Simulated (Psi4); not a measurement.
# H2 (SMILES [H][H]) at CCSD(T)/pcseg-1 (sweep point 6)

What is the vertical singlet–triplet gap of H2 at CCSD(T)/pcseg-1 (sweep point 6)? The job is set up through a Python script.

The calculation is run with Psi4 1.11.

**Experimental background.**

H₂ is two protons held by a single σ bond made of one electron pair, and its light nuclei make zero-point motion and isotopic mass matter in almost every measured energy. Coulomb explosion imaging of a supersonic jet gives an equilibrium distance of 1.34 a.u., from a Morse fit to the measured potential [9]. This is unusually short against the accepted value of about 1.4 a.u. and is a poor test of a calculated bond length.

The strength of the bond has been measured very precisely in D₂. Laser spectroscopy of a supersonic beam gives an adiabatic ionization energy of 124745.39374 ± 0.00003 cm⁻¹ between rovibrational ground levels, and a thermochemical cycle then gives D₀ = 36748.36228 ± 0.00003 cm⁻¹ for the centroid of the N = 0 level [5]. The static well depth of D₂ is greater than D₀ by the zero-point energy, roughly 0.19 eV. The static adiabatic ionization energy lies above the measured one by roughly 0.09 eV, because the ion is more weakly bound and has less zero-point energy.

Rotation of H₂ appears in the Raman spectrum of para-enriched gas at about 3 bar and room temperature, with lines at 355 (J = 0→2), 586 (1→3), 812 (2→4) and 1032 cm⁻¹ (3→5) [6]. High in the ground-state well, the v = 11 levels of H₂ with J = 1, 3, 4 and 5 lie at 32937.7554 ± 0.0016, 33186.4791 ± 0.0016, 33380.1025 ± 0.0033 and 33615.5371 ± 0.0018 cm⁻¹ above v = 0, J = 0; they were extracted from two-photon EF–X transitions using known EF level energies [7]. They test the anharmonic part of the potential, not a harmonic frequency.

Electronic excitation weakens the bond. In VUV absorption of D₂, the B state has its v = 0 and v = 1 levels (J = 0) at 90633.47 and 91575.79 cm⁻¹ above the ground level, each ± 0.03 cm⁻¹ [4], a much smaller vibrational spacing than in the ground state. The C ¹Πᵤ⁻ level with v = 0, J = 1 lies at 99424.672 ± 0.006 cm⁻¹, an earlier laser value quoted in [4]. The Q(1) line of the D–X (0,0) band of D₂ is at 113162.66 ± 0.06 cm⁻¹ [8].

Electron energy loss shows broader envelopes. Fits averaged over beam energies of 14–25 keV put the main excitation peak at 12.67 ± 0.02 eV in H₂ and 12.80 ± 0.04 eV in D₂, for gas at about 30 K [2]. A fit with three excitation peaks at 18.6 keV, on gas with 96 % D₂, gives 11.793 ± 0.020, 12.730 ± 0.005 and 14.875 ± 0.011 eV [3]. The two D₂ values near 12.8 eV are not the same quantity: the first is the only excitation peak in its fit, the second is one of three.

The closed shell interacts only weakly with rare gases. At room temperature, the second virial coefficient of the deuteron shielding of dilute D₂, after subtraction of an estimated bulk susceptibility term, is −0.55 ± 0.20 in He, 0.27 ± 0.09 in Ne and −3.78 ± 0.62 ppm mL/mol in Ar [1]. The Ne value is a small difference of two large terms and is opposite in sign to the calculated −0.38 ppm mL/mol, so its sign is not secure.

Sources

[1] "Weak intermolecular interactions in gas-phase NMR" (2011, arXiv:1107.5261)
[2] "Electron scattering on hydrogen and deuterium molecules at 14-25 keV by the "Troitsk nu-mass" experiment" (2016, arXiv:1603.04243)
[3] "Precision measurement of the electron energy-loss function in tritium and deuterium gas for the KATRIN experiment" (2021, arXiv:2105.06930)
[4] "VUV Fourier-transform absorption study of the Lyman and Werner bands in D2" (2012, arXiv:1204.3024)
[5] "Improved Ionization and Dissociation Energies of the Deuterium Molecule" (2022, arXiv:2202.00532)
[6] "Reconversion of Parahydrogen Gas in Surfactant-Coated Glass NMR Tubes" (2023, doi:10.3390/molecules28052329)
[7] "Precision measurements and test of molecular theory in highly excited vibrational states of H2 (v = 11)" (2016, doi:10.1007/s00340-016-6570-1)
[8] "VUV Spectroscopic Study of the D^1\Pi State of Molecular Deuterium" (2013, arXiv:1301.0415)
[9] "Determination of the He-He, Ne-Ne, Ar-Ar, and H$_{2}$ interaction potential by wave function imaging" (2018, arXiv:1802.02787)

The runs below aren't set against these values.

### 1 The molecule

The species is H2 (2 atoms), meant as a singlet with charge 0. As SMILES, `[H][H]`. The coordinates come from a PBE0-D4/def2-TZVP relaxation.

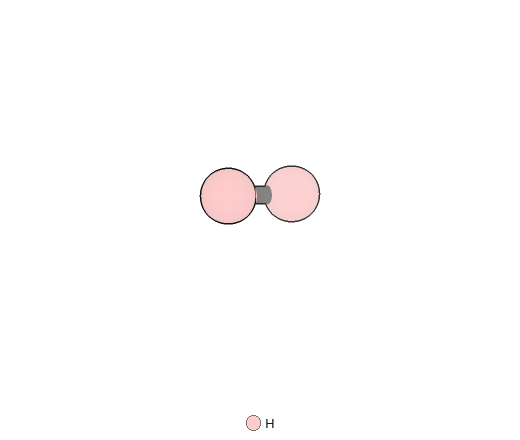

Viewed from a chosen angle; hydrogen pink.

### 2 A single-point energy at CCSD(T)/pcseg-1 (sweep point 6)

Input file run.py:

```python
import psi4

psi4.set_memory(1600000000)
psi4.set_num_threads(1)
psi4.set_output_file('output.dat', False)

mol = psi4.geometry("""
0 1
H      0.319300    -0.099200     0.165500
H     -0.319300     0.099200    -0.165500
symmetry c1
""")

options = {'puream': True, 'scf_type': 'pk', 'num_frozen_docc': 0}
psi4.set_options(options)

energy_value = psi4.energy('ccsd(t)/pcseg-1')
print(f'ccsd(t)/pcseg-1 energy: {energy_value:.10f} Eh')
```

Launch:

```console
$ python run.py
```

output.dat:

```text
[...]
  Running in c1 symmetry.
[...]
  Nuclear repulsion =    0.709214241018519
[...]
  Multiplicity = 1
[...]
  Nalpha       = 1
  Nbeta        = 1
[...]
    Number of basis functions: 10
[...]
   @RHF iter   1:    -1.12743942883516   -2.83202e-01   4.85718e-03 ADIIS/DIIS
[...]
   @RHF iter   5:    -1.13026952020582   -6.16425e-11   3.30307e-09 DIIS
[...]
    Orbital Energies [Eh]
    ---------------------
    Doubly Occupied:
       1A     -0.592128
    Virtual:
       2A      0.174845     3A      0.417766     4A      0.940733
       5A      1.776681     6A      1.776681     7A      2.436935
       8A      2.692672     9A      2.692672    10A      4.282636
    Final Occupation by Irrep:
              A
    DOCC [     1 ]
    NA   [     1 ]
[...]
  @RHF Final Energy:    -1.13026952020582
   => Energetics <=
    Nuclear Repulsion Energy =              0.7092142410185193
    One-Electron Energy =                  -2.4947118208760539
    Two-Electron Energy =                   0.6552280596517119
    Total Energy =                         -1.1302695202058228
[...]
 Multipole Moments:
 ------------------------------------------------------------------------------------
     Multipole            Electronic (a.u.)      Nuclear  (a.u.)        Total (a.u.)
 ------------------------------------------------------------------------------------
 L = 1.  Multiply by 2.5417464519 to convert [e a0] to [Debye]
 Dipole X            :         -0.0000000            0.0000000           -0.0000000
 Dipole Y            :          0.0000000            0.0000000            0.0000000
 Dipole Z            :         -0.0000000            0.0000000           -0.0000000
 Magnitude           :                                                    0.0000000
[...]
      * MP2 total energy                      =   -1.155705166297297
[...]
      * CCSD total energy                     =   -1.163435264979552
[...]
      * CCSD(T) total energy                  =   -1.163435264979552
```

The script printed:

```text
ccsd(t)/pcseg-1 energy: -1.1634352650 Eh
```

It took 1.4 s on 1 thread of Intel Xeon 6975P-C (Granite Rapids), shared host; peak memory 0.17 GiB.

### 3 The triplet, same level

Input file calc.py:

```python
import psi4

psi4.set_memory('1600 MB')
psi4.set_num_threads(1)
psi4.core.set_output_file('psi4.out', False)

m = psi4.geometry("""
0 3
H      0.319300    -0.099200     0.165500
H     -0.319300     0.099200    -0.165500
units angstrom
symmetry c1
""")

psi4.set_options(dict(basis='pcseg-1', reference='uhf', puream=True, scf_type='pk', num_frozen_docc=0, maxiter=150))

energy_value = psi4.energy('ccsd(t)')
print(f'total energy {energy_value:.8f} hartree = {energy_value * 27.211386:.5f} eV')
```

Launch:

```console
$ python calc.py
```

psi4.out:

```text
[...]
  Running in c1 symmetry.
[...]
  Nuclear repulsion =    0.709214241018519
[...]
  Multiplicity = 3
[...]
  Nalpha       = 2
  Nbeta        = 0
[...]
    Number of basis functions: 10
[...]
   @UHF iter   1:    -0.73950371106753    1.04734e-01   1.61133e-02 DIIS/ADIIS
[...]
   @UHF iter   7:    -0.77189124488492   -5.30576e-13   4.41122e-10 DIIS
[...]
   @S^2 Observed:                2.000000000E+00
[...]
    Orbital Energies [Eh]
    ---------------------
    Alpha Occupied:
       1A     -0.903186     2A     -0.209226
    Alpha Virtual:
       3A      0.294157     4A      0.685187     5A      1.536595
       6A      1.536595     7A      2.187141     8A      2.476792
       9A      2.476792    10A      4.079689
    Beta Occupied:
    Beta Virtual:
[...]
  @UHF Final Energy:    -0.77189124488492
   => Energetics <=
    Nuclear Repulsion Energy =              0.7092142410185193
    One-Electron Energy =                  -1.8497995105446423
    Two-Electron Energy =                   0.3686940246412064
    Total Energy =                         -0.7718912448849166
  UHF NO Occupations:
  HONO-1 :    1  A 1.0000000
  HONO-0 :    2  A 1.0000000
[...]
 Multipole Moments:
 ------------------------------------------------------------------------------------
     Multipole            Electronic (a.u.)      Nuclear  (a.u.)        Total (a.u.)
 ------------------------------------------------------------------------------------
 L = 1.  Multiply by 2.5417464519 to convert [e a0] to [Debye]
 Dipole X            :         -0.0000000            0.0000000           -0.0000000
 Dipole Y            :         -0.0000000            0.0000000           -0.0000000
 Dipole Z            :          0.0000000            0.0000000            0.0000000
 Magnitude           :                                                    0.0000000
[...]
      * MP2 total energy                      =   -0.774668142632133
[...]
      * CCSD total energy                     =   -0.775677286657685
[...]
      * CCSD(T) total energy                     =   -0.775677286657685
```

Standard output:

```text
total energy -0.77567729 hartree = -21.10725 eV
```

Run time: 1.4 s. Hardware: 1 thread of Intel Xeon 6975P-C (Granite Rapids), shared host; peak memory 0.18 GiB.

### 4 What came out

At CCSD(T)/pcseg-1 (sweep point 6):

```
                                                           quantity        value
                                              singlet: total energy  -1.16344 Eh
                       singlet: HOMO energy (Hartree–Fock orbitals)    -16.11 eV
                       singlet: LUMO energy (Hartree–Fock orbitals)      4.76 eV
                     singlet: HOMO–LUMO gap (Hartree–Fock orbitals)     20.87 eV
                                        singlet: correlation energy    -33.2 mEh
                                            singlet: (T) correction     0.00 mEh
                                             singlet: T1 diagnostic        0.006
                                              triplet: total energy  -0.77568 Eh
triplet: HOMO energy (Hartree–Fock orbitals) (highest over α and β)     -5.69 eV
                                        triplet: correlation energy     -3.8 mEh
                         triplet: ⟨S²⟩ of the reference determinant        2.000
                                             triplet: T1 diagnostic        0.001
                   vertical energy of the triplet above the singlet    10.551 eV
```

What this shows: At this shape the triplet lies 10.55 eV (243 kcal/mol) above the singlet. The triples (singlet) make up 0.0 % of the correlation energy.
